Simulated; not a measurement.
Single-point calculation, with input and output: PbF4

PbF4, computed with RKS r2SCANh-d3bj/def2-SVP.

Some settings of this run were made unusual or wrong on purpose. The geometry comes from this level: PBE-D4/def2-SVP.

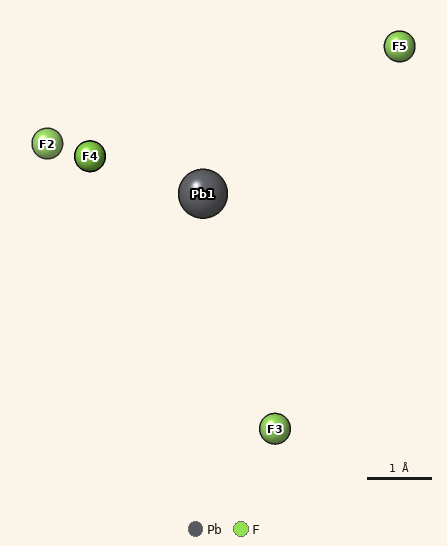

Figure 1. The structure (ball-and-stick view, seen at an oblique angle; atoms are numbered from 1 in the order of the input).

The input:
```yaml
crystal:
  periodic: [false, false, false]
  atoms:
    - {symbol: Pb, position_ang: [0.000017, 0.000029, -0.000020]}
    - {symbol: F, position_ang: [0.020870, -0.035543, 3.851335]}
    - {symbol: F, position_ang: [3.624306, 0.020730, -1.303372]}
    - {symbol: F, position_ang: [-1.830075, 3.152045, -1.245085]}
    - {symbol: F, position_ang: [-1.815118, -3.137262, -1.302839]}
basis:
  gaussian: {orbitals: def2-SVP}
hamiltonian: {xc: {name: r2SCANh}, dispersion: d3bj}
scf: {lower_state_search: off}
```

Hardware: 2 threads of Arm Neoverse V2, 23 GiB of memory available, shared host.

Run as:
```bash
dft run in.yaml --threads 2 --pin off --events-out ev --progress --plain --max-ram 4352MiB
```

Log:
```
Warning: the engine holds no damping parameters fitted to this dispersion correction and functional, so the run takes those fitted to r2scanh beside the three-body term, which d3bj leaves out (hamiltonian.dispersion, under Limitations)
Functional definition: r2SCANh
  name "r2SCANh"
  cite "Bursch, Neugebauer, Ehlert & Grimme, J. Chem. Phys. 156, 134105 (2022) doi:10.1063/5.0086040"
  cite "Furness, Kaplan, Ning, Perdew & Sun, J. Phys. Chem. Lett. 11, 8208 (2020) doi:10.1021/acs.jpclett.0c02405"
  cite "Furness, Kaplan, Ning, Perdew & Sun, J. Phys. Chem. Lett. 11, 9248 (2020) doi:10.1021/acs.jpclett.0c03077"
  parent r2scan
  parameter a = 0.1
  parameter k0 = 0.174
  parameter k1 = 0.065
  parameter a1 = 4.9479
  exchange = (1 - a)*r2scan_x(k0 = k0, k1 = k1, a1 = a1) + a*exact_x
  correlation = r2scan_c
these checks for a lower state are left out or cut short: stability, starts, cluster_reference, orbital_swaps, neighbouring_geometries, increment
855 factors; integrals over basis functions are off by at most 1.7e-4 eV
mean field evaluation 1: about -16081.9857 eV, gradient 5.5e1 eV
mean field evaluation 2: about -15787.2275 eV, gradient 2.1e2 eV
mean field evaluation 4: about -16061.5078 eV, gradient 8.2e1 eV
mean field evaluation 8: about -16088.7448 eV, gradient 2.2e0 eV
mean field evaluation 16: about -16088.8944 eV, gradient 5.3e-1 eV
mean field evaluation 32: about -16088.9031 eV, gradient 2.7e-2 eV
mean field evaluation 64: about -16088.9060 eV, gradient 7.3e-2 eV
mean field -16088.90599289 eV, -591.2563897865 hartree, gradient 8.5e-7 eV, S^2 0.000000; 0 other end points of the search recorded, 0 dependent functions left out
reference -16088.90600288 eV, -591.2563901536 hartree; 29, 29 occupied and 53, 53 virtual orbitals, 855 factors
Total energy: -16088.92363397 eV, -591.2570380843 hartree
Checks for a lower state left out: stability, starts, cluster_reference, orbital_swaps, neighbouring_geometries, increment
```

What the run reported:

- outcome: converged
- total energy: −16088.9236 eV
- mean-field energy: −16088.9060 eV
- dispersion energy: −0.0176 eV
- wall time: 36 s (CPU time 70 s)
- peak memory: 0.36 GiB

Diagnosis:

A setting was made wrong on purpose: the coordinates are scaled as if typed in the wrong unit. The run converged all the same; its numbers are those of the faulty input and shouldn't be used. The program warns: the dispersion correction has no parameters fitted for this combination and takes those fitted for R2SCANH with other terms.
